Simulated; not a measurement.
# K₂OsBr₆: crystal structure

K₂OsBr₆ in the cubic space group Fm3̄m, with a = 9.880 Å. Cell and atoms were relaxed with LDA.

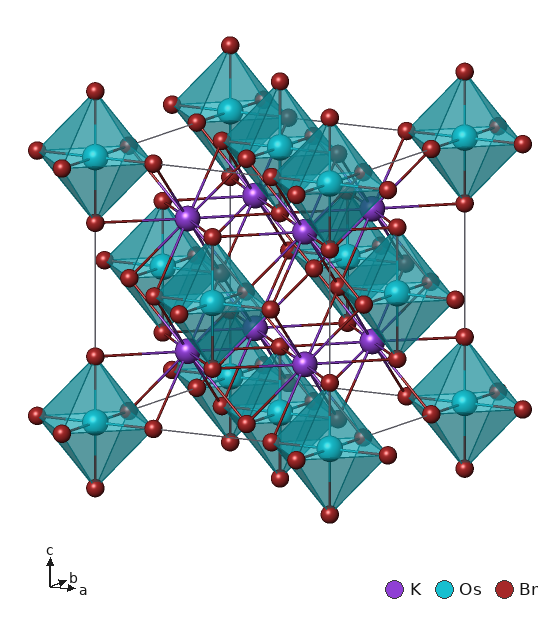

The Os atoms sit inside the shaded polyhedra. The frame is the conventional cell. Atoms beyond the cell are drawn where they complete the neighbours of those inside.

Each K has twelve Br neighbours, 3.49 Å away, at the corners of a regular cuboctahedron. Each Os has six Br neighbours, 2.45 Å away, at the corners of a regular octahedron. The KBr₁₂ cuboctahedra share faces and corners with one another. No two OsBr₆ octahedra have an atom in common. Each Br is bound to four K and one Os. The bonds link all atoms into one three-dimensional net.

With 4 formula units in a cell of 964.6 Å³ the density is 5.15 g/cm³. The run says nothing on whether this crystal structure is the stable one.

Measured cost: 43 s on 4 threads of Arm Neoverse V1, shared host (cell relaxation, LDA, K2OsBr6, 9 atoms, k-mesh 8×8×8, cutoff 420 eV).
